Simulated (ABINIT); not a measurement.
NaHF2 (R-3m), treated twice.

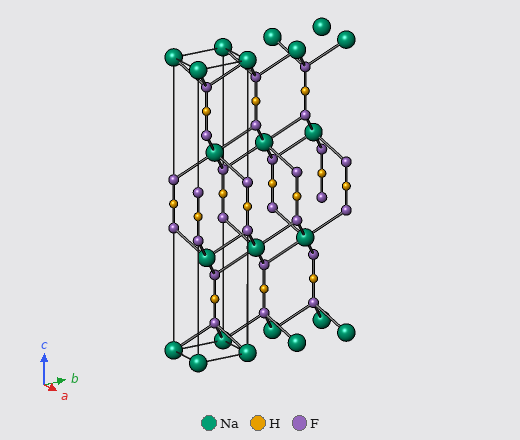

The structure (sodium teal, hydrogen orange, fluorine purple). Bonds to atoms that aren't drawn are left out. 1×3×1 conventional cells are drawn. Some periodic images of atoms are drawn too.

```
Na H F
1.0
     1.73700    1.00286    4.58333
    -1.73700    1.00286    4.58333
     0.00000   -2.00571    4.58333
Na H F
1 1 2
Direct
  0.00000 0.00000 0.00000
  0.50000 0.50000 0.50000
  0.41760 0.41760 0.41760
  0.58240 0.58240 0.58240
```

The cell and positions come from the Crystallography Open Database and are kept as given unless a step says otherwise.

The first (ABINIT, G0W0 on PBEsol, norm-conserving files, 4×4×4 mesh, 43 bands, screening to 106.1 eV, Godby-Needs plasmon pole) moved the gap on the mesh from 6.93 eV to 11.43 eV.

Question: What gap does the second give (ABINIT, evGW0 on PBEsol, norm-conserving files, 4×4×4 mesh, 43 bands, screening to 106.1 eV, Godby-Needs plasmon pole, carried to self-consistency)?

12.02 eV, that is +0.59 eV from the first. Updating the levels in G widens the gap a little.

Measured cost of this study's runs, whether or not they are used above (ABINIT, PBEsol, NaHF2, 4 atoms, cutoff 38 Ha), all on 4 MPI ranks of Arm Neoverse V1, shared host:

| run | k-mesh | bands | screening cutoff | frequencies | runs | wall time |
| --- | --- | --- | --- | --- | --- | --- |
| SCF | 8×8×8 | – | – | – | 1 | 73 s |
| states at fixed density | 4×4×4 | 47 | – | – | 1 | 18 s |
| screening | 4×4×4 | 43 | 3.9 Ha | plasmon pole | 1 | 36 s |
| G0W0 self-energy | 4×4×4 | 43 | 3.9 Ha | plasmon pole | 1 | 5 s |
| evGW0 self-energy, one cycle | 4×4×4 | 43 | 3.9 Ha | plasmon pole | 3 | 1.8 min each |

Each time is that of one step. Some steps read the files of earlier runs, which need not all be listed here.

[Paths, hosts, dates, memory and timing lines, banners, echoed tables and standing remarks are left out of the program output.]

[Logs are printed without paths, hosts, clocks, repeated set-up lines and the standing remarks that a program may print on its own settings, such as how far it seeks lower states.]

[Runs of the session that timed out or met a known fault of the program may be left out.]

[Hosts, paths, dates, database ids (printed as entryN), source tags and the programs' standing remarks are cut or masked in the printed files.]

[G0W0 gaps are taken among the corrected bands and points alone; a level outside them can change the order at an edge.]

[Where the unnamed code stands beside ABINIT at settings called matched, ABINIT's density can come from a denser mesh and the files from another edition; pairs whose starting gaps differed by over 0.03 eV were left out, so agreement reads better than it is.]
